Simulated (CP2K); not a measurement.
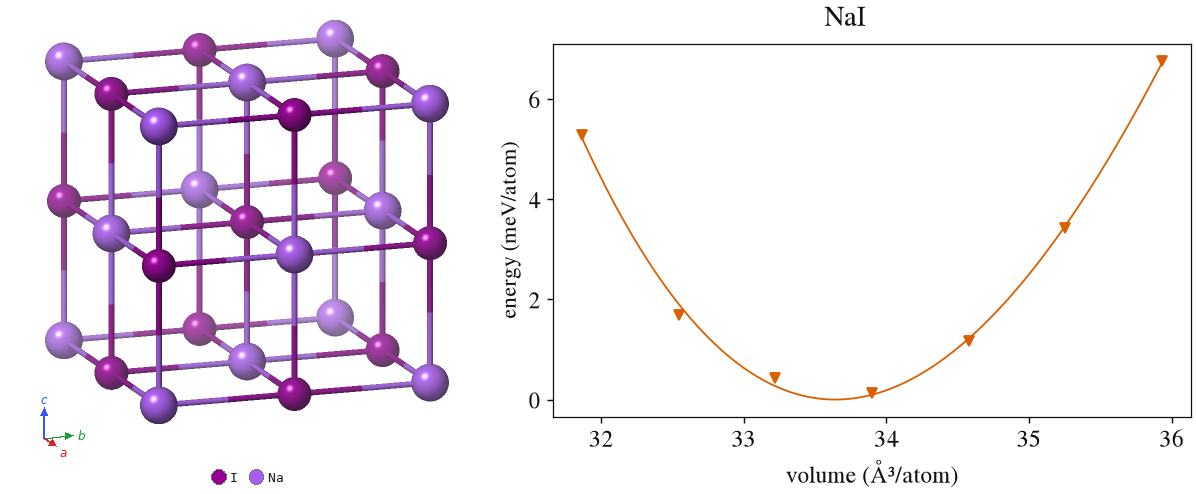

Method: DFT in Gaussian orbitals with a plane-wave density, no spin polarisation; energies at scaled volumes of the given cell, shape and fractions fixed, counted from the fit's minimum, third-order Birch-Murnaghan fit (CP2K 2026.2). Level: PBEsol.

| setting | value |
| --- | --- |
| k mesh | 7×7×7 |
| occupations | Fermi–Dirac |
| smearing width | 0.0259 eV |
| potentials | GTH PBE with UZH TZVP basis |
| density cutoff | 18370 eV |
| program settings | ngrids 5, basis sets I TZVP-MOLOPT-PBE-GTH-q7, basis sets Na TZVP-MOLOPT-PBE-GTH-q9, cutoff ry 1350 Ry, rel cutoff ry 60 Ry |

Cell as given: a = 4.577 Å, b = 4.577 Å, c = 4.577 Å, α = 60.00°, β = 60.00°, γ = 60.00°; 2 atoms.

Figure. Energy against volume for NaI, space group Fm-3m (No. 225). The conventional cell is drawn beside the plot.

A third-order Birch–Murnaghan fit gives V0 = 33.64 Å³/atom, B0 = 15.9 GPa and B′ = 5.4. The energy is 5.29 meV/atom at volume 31.86 Å³/atom and 6.77 meV/atom at 35.93 Å³/atom; the lowest computed point is at volume 33.90 Å³/atom (0.13 meV/atom).

Run time: the PBEsol equation of state behind this (2 atoms in its input) took 85 s of wall time on 2 threads of Arm Neoverse V2. The host was shared with other jobs, which can slow a run.
